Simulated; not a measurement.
## H_i (bond centre, by F) (+1) in a 80-atom cell of BaLiF3 (Pm-3m)

How does the lattice of BaLiF3 (Pm-3m) respond to H_i (bond centre, by F) at charge +1, and which states lie at the filling edge? The model is a cell of 80 host atoms with 1 H put in.

Program: an electronic-structure code. Level of theory: plane-wave PAW DFT, r2SCAN; relaxation and single points of a defect supercell at fixed charge in a uniform background. Results are calculated unless marked as measured.

## Step 1: The structure

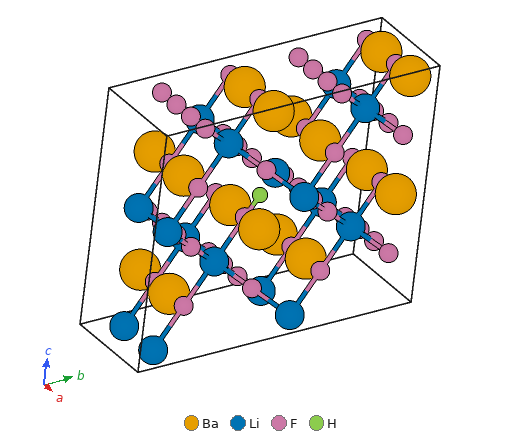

The cell as given, slightly off an axis (barium orange, lithium blue, fluorine pink, hydrogen green).

The cell holds 81 atoms: 16 Ba, 16 Li, 48 F and 1 H. Its edges and angles: a = 11.263 Å, b = 11.263 Å, c = 11.263 Å, α = 60.0°, β = 60.0°, γ = 60.0°. It derives from BaLiF3 (space group Pm-3m). Nearest the centre at fractional (0.438, 0.312, 0.812): H81 at 0.00 Å, Li14 at 1.00 Å, F55 at 1.00 Å, F49 at 2.23 Å, F77 at 2.23 Å, F40 at 2.23 Å, F8 at 2.23 Å, F26 at 2.99 Å. The cell carries charge +1.

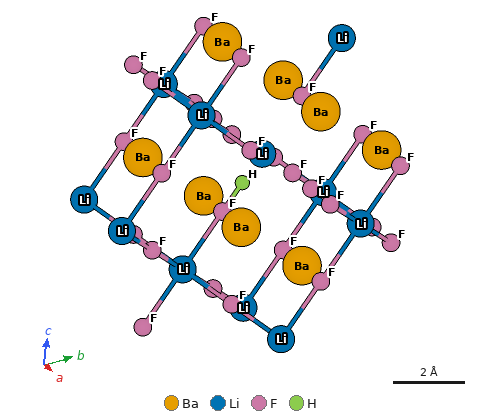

The atoms within 5 Å of the centre.

Structure file:

```xyz
81
Lattice="0.0000 7.9639 7.9639 7.9639 0.0000 7.9639 7.9639 7.9639 0.0000" Properties=species:S:1:pos:R:3 pbc="T T T"
Ba    0.0000    0.0000    0.0000
Ba    3.9820    3.9820    3.9820
Li    1.9910    1.9910    1.9910
Li    5.9729    5.9729    5.9729
F     3.9820    1.9910    1.9910
F     0.0000    1.9910    1.9910
F     1.9910    1.9910    0.0000
F     1.9910    1.9910    3.9820
F     1.9910    0.0000    1.9910
F     1.9910    3.9820    1.9910
Ba    3.9820    3.9820    0.0000
Ba    7.9639    7.9639    3.9820
Li    5.9729    5.9729    1.9910
Li    9.9549    9.9549    5.9729
F     7.9639    5.9729    1.9910
F     3.9820    5.9729    1.9910
F     5.9729    5.9729    0.0000
F     5.9729    5.9729    3.9820
F     5.9729    3.9820    1.9910
F     5.9729    7.9639    1.9910
Ba    3.9820    0.0000    3.9820
Ba    7.9639    3.9820    7.9639
Li    5.9729    1.9910    5.9729
Li    9.9549    5.9729    9.9549
F     7.9639    1.9910    5.9729
F     3.9820    1.9910    5.9729
F     5.9729    1.9910    3.9820
F     5.9729    1.9910    7.9639
F     5.9729    0.0000    5.9729
F     5.9729    3.9820    5.9729
Ba    7.9639    3.9820    3.9820
Ba   11.9459    7.9639    7.9639
Li    9.9549    5.9729    5.9729
Li   13.9368    9.9549    9.9549
F    11.9459    5.9729    5.9729
F     7.9639    5.9729    5.9729
F     9.9549    5.9729    3.9820
F     9.9549    5.9729    7.9639
F     9.9549    3.9820    5.9729
F     9.9549    7.9639    5.9729
Ba    0.0000    3.9820    3.9820
Ba    3.9820    7.9639    7.9639
Li    1.9910    5.9729    5.9729
Li    5.9729    9.9549    9.9549
F     3.9820    5.9729    5.9729
F     0.0000    5.9729    5.9729
F     1.9910    5.9729    3.9820
F     1.9910    5.9729    7.9639
F     1.9910    3.9820    5.9729
F     1.9910    7.9639    5.9729
Ba    3.9820    7.9639    3.9820
Ba    7.9639   11.9459    7.9639
Li    5.9729    9.9549    5.9729
Li    9.9549   13.9368    9.9549
F     7.9639    9.9549    5.9729
F     3.9820    9.9549    5.9729
F     5.9729    9.9549    3.9820
F     5.9729    9.9549    7.9639
F     5.9729    7.9639    5.9729
F     5.9729   11.9459    5.9729
Ba    3.9820    3.9820    7.9639
Ba    7.9639    7.9639   11.9459
Li    5.9729    5.9729    9.9549
Li    9.9549    9.9549   13.9368
F     7.9639    5.9729    9.9549
F     3.9820    5.9729    9.9549
F     5.9729    5.9729    7.9639
F     5.9729    5.9729   11.9459
F     5.9729    3.9820    9.9549
F     5.9729    7.9639    9.9549
Ba    7.9639    7.9639    7.9639
Ba   11.9459   11.9459   11.9459
Li    9.9549    9.9549    9.9549
Li   13.9368   13.9368   13.9368
F    11.9459    9.9549    9.9549
F     7.9639    9.9549    9.9549
F     9.9549    9.9549    7.9639
F     9.9549    9.9549   11.9459
F     9.9549    7.9639    9.9549
F     9.9549   11.9459    9.9549
H     8.9594    9.9549    5.9729
```

The host's dielectric constants go in as inputs: 2.69 for the electrons alone, 15.66 with the ions, from a response run on this crystal (DFPT, PBEsol) at that run's own cell.

The cell's shortest repeat is 11.3 Å.

## Step 2: Relaxation, r2SCAN

Random displacements of about 0.05 Å break the site symmetry at the start, so that the relaxation can reach a distorted minimum if there is one. Forces are taken at the zone centre alone. The cell holds 1 electron fewer than the neutral one, with a uniform background that keeps it neutral on the whole.

File qp1.relax_smeared/input.yaml:

```yaml
crystal:
  lattice:
    - [0.0, 3.98195654, 3.98195654]
    - [3.98195654, 0.0, 3.98195654]
    - [3.98195654, 3.98195654, 0.0]
  atoms:
    - { symbol: Ba, position: [0.0, 0.0, 0.0] }
    - { symbol: Ba, position: [0.5, 0.5, 0.5] }
    - { symbol: Li, position: [0.25, 0.25, 0.25] }
    - { symbol: Li, position: [0.75, 0.75, 0.75] }
    - { symbol: F, position: [0.0, 0.5, 0.5] }
    - { symbol: F, position: [0.5, 0.0, 0.0] }
    - { symbol: F, position: [0.0, 0.0, 0.5] }
    - { symbol: F, position: [0.5, 0.5, 0.0] }
    - { symbol: F, position: [0.0, 0.5, 0.0] }
    - { symbol: F, position: [0.5, 0.0, 0.5] }
  supercell: [2, 2, 2]
  defects: [{ interstitial: { symbol: H, position: [0.4375, 0.3125, 0.8125] } }]
total_charge: 1
basis:
  ecutwfc: 500
  xc_grid: 2
hamiltonian:
  xc: r2scan
kpoints:
  mp_grid: { grid: [1, 1, 1] }
scf:
  occupations: { method: fermi_dirac, width: 0.01 }
  max_iter: 60
output:
  forces: true
  charged_corrections: { epsilon: 2.69, static_epsilon: 15.66 }
relax:
  f_tol: 0.01
  max_steps: 80
  random_displacement: { amplitude: 0.05, seed: 8340 }
checkpoint:
  write: "../qp1.relax_smeared.run"
  compress: false
  write_wavefunctions: true
  write_every: 100000
```

The run is started by

```console
dft run input.yaml --threads 4 --pin off --max-ram 7536MiB --backend cpu --events-out ev --progress --plain --runs-dir out
```

Numbers of over 12 decimals in the logs are rounded to 6 here.

The program printed:

```text
[... repeated set-up lines and file paths are left out, and long positions are rounded to six places ...]
Engine: dft, aarch64-unknown-linux-gnu
Pseudopotentials: kind: paw
Pseudopotential: Ba, paw, valence charge 10, recommended cutoff 500 eV (meta_gga), Ba.paw
Pseudopotential: Li, paw, valence charge 3, recommended cutoff 500 eV (meta_gga), Li.paw
Pseudopotential: F, paw, valence charge 7, recommended cutoff 500 eV (meta_gga), F.paw
Pseudopotential: H, paw, valence charge 1, recommended cutoff 500 eV (meta_gga), H.paw
Functional definition: r2SCAN
  parameter k0 = 0.174
  parameter k1 = 0.065
  parameter a1 = 4.9479
  exchange = r2scan_x(k0 = k0, k1 = k1, a1 = a1)
  correlation = r2scan_c
Crystal: 81 atoms, lattice volume = 1010.205 Å³
Basis set: ecut = 500 eV, 25749 PW (Γ), exchange–correlation on 180×180×180 points (8 copies of the dense FFT grid, shifted against one another)
Bands: 353, of which v1, the nominal top of the filled ones, is band 272 counted from 1 (271 counted from 0)
Symmetry: 1 space group operations
k-points: 1
Non-local potential: Ba, projectors of the file, l = 0: 3, l = 1: 2, l = 2: 2, l = 3: 2
Non-local potential: Li, projectors of the file, l = 0: 3, l = 1: 2, l = 2: 1
Non-local potential: F, projectors of the file, l = 0: 2, l = 1: 2, l = 2: 1
Non-local potential: H, projectors of the file, l = 0: 2, l = 1: 1
PAW form: soft (Blöchl's): semilocal exchange-correlation on the pseudo side does not see the compensation charge
PAW frozen core: Ba, regenerated for the run's functional (the file was generated under x = pbe(κ = 0.804, μ = 0.219515), c = pbe(β = 0.066725))
PAW frozen core: F, regenerated for the run's functional (the file was generated under x = pbe(κ = 0.804, μ = 0.219515), c = pbe(β = 0.066725))
PAW one-centre angular grid: Ba, 302 points (default); XC on 160 Gauss nodes
PAW one-centre angular grid: Li, 302 points (default); XC on 327 of its mesh's 2665 points in the sphere
PAW one-centre angular grid: F, 302 points (default); XC on 160 Gauss nodes
PAW one-centre angular grid: H, 302 points (default); XC on 160 Gauss nodes
Initial density: superposition of atomic densities (neutral atoms scaled as one to the charged cell's electrons: chi_scale 0, normalization atom), corrected by the library's trained network
Initial wavefunctions: pseudopotential atomic-orbital guess
Functional: x = r2scan, c = r2scan; τ floored in thin density (d = 2e-4 eV/Å³)
SCF iter   1: F=—  HF=-137762.232009 eV  |F-HF|=—  |Δ(HF+E_count)|=         —  Δρ=1.75e-2  dr2=3.61e0  dr2_τ=1.76e0  ethr=1.77e-3  ⟨swp⟩=7.0  Hψ=1544  notcnv=0  defer=37
preconditioner: auto → Resta (q_TF=auto, 2.461 Å⁻¹)  ε∞=3.1  [insulator: Δε(μ)=7.564 eV  Ē_g=18.273 eV  σ=0.010 eV  W_gap=1.00  n_scr=258 (ndim 8)  ℏωp=26.4 eV  f_vac=0.000  D(μ)=0.00/eV (n_scr^D=0)  ε∞_Penn≈3.1]
SCF iter   2: F=—  HF=-137763.173181 eV  |F-HF|=—  |Δ(HF+E_count)|=   9.41e-1  Δρ=7.01e-3  dr2=5.71e-1  dr2_τ=4.40e-2  ethr=6.64e-4  ⟨swp⟩=3.0  Hψ=696  notcnv=0  defer=72
SCF iter   3: F=—  HF=-137763.020517 eV  |F-HF|=—  |Δ(HF+E_count)|=   1.53e-1  Δρ=2.75e-3  dr2=1.23e-1  dr2_τ=5.12e-3  ethr=1.05e-4  ⟨swp⟩=4.0  Hψ=697  notcnv=0  defer=72
SCF iter   4: F=—  HF=-137762.982330 eV  |F-HF|=—  |Δ(HF+E_count)|=   3.82e-2  Δρ=7.77e-4  dr2=4.58e-3  dr2_τ=4.48e-4  ethr=2.25e-5  ⟨swp⟩=6.0  Hψ=587  notcnv=0  defer=72
SCF iter   5: F=—  HF=-137762.982904 eV  |F-HF|=—  |Δ(HF+E_count)|=   5.74e-4  Δρ=3.51e-4  dr2=7.15e-4  dr2_τ=7.67e-5  ethr=8.43e-7  ⟨swp⟩=3.0  Hψ=688  notcnv=0  defer=72
SCF iter   6: F=—  HF=-137762.984363 eV  |F-HF|=—  |Δ(HF+E_count)|=   1.46e-3  Δρ=9.06e-5  dr2=4.78e-5  dr2_τ=6.32e-6  ethr=1.31e-7  ⟨swp⟩=2.0  Hψ=546  notcnv=0  defer=72
SCF iter   7: F=-137762.984371 eV  HF=-137762.984371 eV  |F-HF|=3.38e-7  |Δ(HF+E_count)|=   7.80e-6  Δρ=1.61e-5  dr2=2.11e-6  dr2_τ=2.39e-7  ethr=4.60e-10  ⟨swp⟩=3.0  Hψ=1167  notcnv=0
SCF 1 converged in 7 iterations: F = -137762.984371 eV  dr2 = 2.11e-6
  greatest PAW one-centre occupation: 0.999 electrons in one spin orbital (limit 2), on the Li atom at site 33 (counted from 0), in its partial waves of l = 0
relax step   1: F+E_penalty+E_count = -137762.98437098 eV  Δ(F+E_penalty+E_count) = +0.000e0 eV  max|allowed force component| = 1.454e1 eV/Å  Δτ_max = 0.0000 Å  (7 SCF iters, dr2 threshold 2.50e-6 eV, accepted)
[... the SCF cycles and remarks between the steps are left out from here to the last step ...]
relax step   2: F+E_penalty+E_count = -137765.84283580 eV  Δ(F+E_penalty+E_count) = -2.858e0 eV  max|allowed force component| = 8.298e0 eV/Å  Δτ_max = 0.1955 Å  (6 SCF iters, dr2 threshold 1.00e-4 eV, accepted)
relax step   3: F+E_penalty+E_count = -137767.32360531 eV  Δ(F+E_penalty+E_count) = -1.481e0 eV  max|allowed force component| = 3.439e0 eV/Å  Δτ_max = 0.2000 Å  (6 SCF iters, dr2 threshold 1.00e-4 eV, accepted)
relax step   4: F+E_penalty+E_count = -137767.90156034 eV  Δ(F+E_penalty+E_count) = -5.780e-1 eV  max|allowed force component| = 2.184e0 eV/Å  Δτ_max = 0.2000 Å  (6 SCF iters, dr2 threshold 1.00e-4 eV, accepted)
relax step   5: F+E_penalty+E_count = -137768.06128646 eV  Δ(F+E_penalty+E_count) = -1.597e-1 eV  max|allowed force component| = 4.893e-1 eV/Å  Δτ_max = 0.2000 Å  (6 SCF iters, dr2 threshold 1.00e-4 eV, accepted)
relax step   6: F+E_penalty+E_count = -137768.19027426 eV  Δ(F+E_penalty+E_count) = -1.290e-1 eV  max|allowed force component| = 7.081e-1 eV/Å  Δτ_max = 0.1927 Å  (6 SCF iters, dr2 threshold 1.50e-5 eV, accepted)
relax step   7: F+E_penalty+E_count = -137768.28626126 eV  Δ(F+E_penalty+E_count) = -9.599e-2 eV  max|allowed force component| = 1.011e0 eV/Å  Δτ_max = 0.1931 Å  (5 SCF iters, dr2 threshold 3.13e-5 eV, accepted)
relax step   8: F+E_penalty+E_count = -137768.50862759 eV  Δ(F+E_penalty+E_count) = -2.224e-1 eV  max|allowed force component| = 6.573e-1 eV/Å  Δτ_max = 0.2000 Å  (6 SCF iters, dr2 threshold 1.00e-4 eV, accepted)
relax step   9: F+E_penalty+E_count = -137768.68203060 eV  Δ(F+E_penalty+E_count) = -1.734e-1 eV  max|allowed force component| = 3.861e-1 eV/Å  Δτ_max = 0.1963 Å  (6 SCF iters, dr2 threshold 1.00e-4 eV, accepted)
relax step  10: F+E_penalty+E_count = -137768.73429716 eV  Δ(F+E_penalty+E_count) = -5.227e-2 eV  max|allowed force component| = 2.469e-2 eV/Å  Δτ_max = 0.1688 Å  (6 SCF iters, dr2 threshold 5.14e-5 eV, accepted)
relax step  11: F+E_penalty+E_count = -137768.73430035 eV  Δ(F+E_penalty+E_count) = -3.184e-6 eV  max|allowed force component| = 2.487e-2 eV/Å  Δτ_max = 0.0000 Å  (4 SCF iters, accepted)
relax step  12: F+E_penalty+E_count = -137768.73541792 eV  Δ(F+E_penalty+E_count) = -1.118e-3 eV  max|allowed force component| = 3.660e-3 eV/Å  Δτ_max = 0.0364 Å  (7 SCF iters, accepted)
relax step  13: F+E_penalty+E_count = -137768.73539857 eV  Δ(F+E_penalty+E_count) = +1.935e-5 eV  max|allowed force component| = 1.103e-2 eV/Å  Δτ_max = 0.0144 Å  (6 SCF iters, rejected (line search))
SCF iter   1: F=—  HF=-137768.733153 eV  |F-HF|=—  |Δ(HF+E_count)|=         —  Δρ=3.08e-4  dr2=3.31e-4  dr2_τ=5.07e-3  ethr=4.35e-7  ⟨swp⟩=6.0  Hψ=974  notcnv=0  defer=72
SCF iter   2: F=—  HF=-137768.733896 eV  |F-HF|=—  |Δ(HF+E_count)|=   7.43e-4  Δρ=1.54e-4  dr2=6.70e-5  dr2_τ=1.54e-5  ethr=6.08e-8  ⟨swp⟩=3.0  Hψ=687  notcnv=0  defer=73
SCF iter   3: F=—  HF=-137768.735466 eV  |F-HF|=—  |Δ(HF+E_count)|=   1.57e-3  Δρ=3.78e-5  dr2=7.08e-6  dr2_τ=1.26e-6  ethr=1.23e-8  ⟨swp⟩=3.0  Hψ=503  notcnv=0  defer=73
SCF iter   4: F=—  HF=-137768.735467 eV  |F-HF|=—  |Δ(HF+E_count)|=   1.03e-6  Δρ=9.93e-6  dr2=6.14e-7  dr2_τ=7.68e-8  ethr=1.30e-9  ⟨swp⟩=3.0  Hψ=560  notcnv=0  defer=73
SCF iter   5: F=-137768.735467 eV  HF=-137768.735467 eV  |F-HF|=3.90e-9  |Δ(HF+E_count)|=   2.12e-7  Δρ=3.25e-6  dr2=5.84e-8  dr2_τ=8.00e-9  ethr=1.84e-11  ⟨swp⟩=5.0  Hψ=1144  notcnv=0
SCF 14 converged in 5 iterations: F = -137768.735467 eV  dr2 = 5.84e-8
relax step  14: F+E_penalty+E_count = -137768.73546741 eV  Δ(F+E_penalty+E_count) = -4.949e-5 eV  max|allowed force component| = 3.417e-3 eV/Å  Δτ_max = 0.0072 Å  (5 SCF iters, accepted)
NSCF: frozen V_eff on 1 k-points
the band table was solved once a step of the walk had ended and its energy, with any forces and stress, was formed, with the checks that follow a solve (1420 applications of the Hamiltonian). They found nothing against the state; [...]
iter 1 solved again at ethr=1.07e-11 eV; its pass at ethr=3.10e-3 eV (dr2=5.82e-8 eV) is discarded
SCF iter   1: F=—  HF=-137768.735467 eV  |F-HF|=—  |Δ(HF+E_count)|=         —  Δρ=3.25e-6  dr2=5.83e-8  dr2_τ=7.99e-9  ethr=1.07e-11  ⟨swp⟩=1.0  Hψ=979  notcnv=0
SCF iter   2: F=-137768.735467 eV  HF=-137768.735467 eV  |F-HF|=5.82e-9  |Δ(HF+E_count)|=   7.45e-9  Δρ=1.60e-6  dr2=1.62e-8  dr2_τ=1.87e-9  ethr=1.07e-11  ⟨swp⟩=4.0  Hψ=1000  notcnv=0
SCF 15 converged in 2 iterations: F = -137768.735467 eV  dr2 = 1.62e-8
NSCF: frozen V_eff on 1 k-points
the band table was solved once a step of the walk had ended and its energy, with any forces and stress, was formed, with the checks that follow a solve (1144 applications of the Hamiltonian). They found nothing against the state; [...]
SCF converged after 2 iterations
Free energy (F): -137768.735467 eV
Harris-Foulkes:  -137768.735467 eV  (|F-HF|=5.82e-9)
Internal energy: -137768.735467 eV  (E = F + TS)
E sigma→0 (E₀):  -137768.735467 eV
Fermi energy:    8.180707 eV
--- Per-component energies (eV) ---
  E_band       = -2804.743225
  E_kinetic    = 13131.952951
  E_local      = -30725.450060  (includes V_loc(G=0)·N_el)
  E_nonlocal   = 3850.688061
  E_hartree    = 11410.718727
  E_xc         = -6557.239853
  E_vxc        = -8277.712066  (∫ρ·V_xc dr)
  E_paw        = -94118.590106  (= ΣΔE_a)
  E_vpaw       = -4149.555417  (= ΣTr[D̂ρ^β])
  E_aug_tail   = 0.051274  (compensation charges beyond the density's cutoff)
  E_vtau       = 543.844483  (kinetic-family band-sum trace: ∫τ·v_τ [+ j·A + Jᵃ·Aᵃ] dr)
  E_ewald      = -34760.486323
  E_core_change = -0.380139  (= ΣΔE_core)
  E_smearing   = -0.000000  (= −TS)
  E_closure    = 0.000000  (closes the sum)
  E_deformation_potential = 18.024788  (in the stress; not in F)
  Σ components = -137768.735467   (vs F -137768.735467, Δ=0.00e0)
--- Forces (eV/Å), atoms counted from 1 ---
  atom   1  Ba     0.00014348     0.00059180    -0.00253180
  atom   2  Ba     0.00099612     0.00080564     0.00017144
  [... 5 atoms left out ...]
  atom   8  F      0.00225033    -0.00013648    -0.00155056
  [... 5 atoms left out ...]
  atom  14  Li    -0.00033933     0.00010154    -0.00086481
  [... 11 atoms left out ...]
  atom  26  F     -0.00042863    -0.00022432     0.00046857
  [... 13 atoms left out ...]
  atom  40  F      0.00055603    -0.00040883     0.00038171
  [... 8 atoms left out ...]
  atom  49  F      0.00031842    -0.00031169     0.00000250
  [... 2 atoms left out ...]
  atom  52  Ba    -0.00212956     0.00068148    -0.00243008
  [... 2 atoms left out ...]
  atom  55  F      0.00161821    -0.00004714    -0.00059365
  [... 15 atoms left out ...]
  atom  71  Ba    -0.00233330    -0.00044269    -0.00302522
  [... 5 atoms left out ...]
  atom  77  F     -0.00042971    -0.00028389     0.00105594
  [... 3 atoms left out ...]
  atom  81  H     -0.00107788    -0.00011498    -0.00051269
  max |Σ_I F_I| component: 1.30e-2 eV/Å
--- Charged-cell corrections in eV (Makov–Payne, q = +1.000 e, ε = 15.660) ---
  F (periodic)     = -137768.735467  (uncorrected; the corrections below are reported, never added to it)
  E_corr1          = +0.132343  (monopole, q²α_M/2εL)
  F Makov-Payne    = -137768.603125  (F + E_corr1; no measured alignment; for a localised charge, not one spread in a band: unchecked)
  no potential alignment in this run, which stands beside a crystal: run the host's input off dft write-host-input, and read the two finished runs by dft place-levels (neither reads a slab, a wire or a sheet, whose cell leaves a vacuum)
--- Band table (eV) ---
  k-point 0: bands = ["-37.7920", "-37.4236", "-37.4211", "-37.3254", [... 345 left out ...] "16.8912", "16.8980", "16.9814", "17.0713"]
--- Relaxed structure (14 steps of the walk, 13 accepted, 0 SCFs on fresh bases) ---
  F+E_penalty+E_count = -137768.73546741 eV   max|allowed force component| = 3.417e-3 eV/Å
  atoms:
    - { symbol: Ba, position: [-0.000231, -0.001535, 0.001305] }
    - { symbol: Ba, position: [0.252104, 0.250257, 0.252317] }
    [... 5 atoms left out ...]
    - { symbol: F, position: [0.275489, 0.246763, -0.025259] }
    [... 5 atoms left out ...]
    - { symbol: Li, position: [0.375869, 0.408261, 0.874336] }
    [... 11 atoms left out ...]
    - { symbol: F, position: [0.247490, 0.502822, 0.002716] }
    [... 13 atoms left out ...]
    - { symbol: F, position: [0.253595, 0.501596, 0.751896] }
    [... 8 atoms left out ...]
    - { symbol: F, position: [0.498327, 0.256889, -0.003371] }
    [... 2 atoms left out ...]
    - { symbol: Ba, position: [0.753959, 0.250285, 0.750490] }
    [... 2 atoms left out ...]
    - { symbol: F, position: [0.477032, 0.246911, 0.773194] }
    [... 15 atoms left out ...]
    - { symbol: Ba, position: [0.499727, 0.504528, 0.496245] }
    [... 5 atoms left out ...]
    - { symbol: F, position: [0.504174, 0.502966, 0.746036] }
    [... 3 atoms left out ...]
    - { symbol: H, position: [0.376316, 0.245956, 0.873909] }
```

Wall time 3.6 min (4 threads of Arm Neoverse V2, shared host); peak memory 2.2 GiB.

(Part 1 of 2 ends here.)

[Logs are printed without paths, hosts, clocks, repeated set-up lines and the standing remarks that a program may print on its own settings, such as how far it seeks lower states.]

[Hosts, paths, dates, database ids (printed as entryN), source tags and the programs' standing remarks are cut or masked in the printed files.]

[A defect's name tells the site on which it was built; relaxed atoms can leave that site.]

[For some hosts the program warned that the k-mesh of the response run may be too coarse for force constants and the static dielectric constant; such warnings are not shown here.]
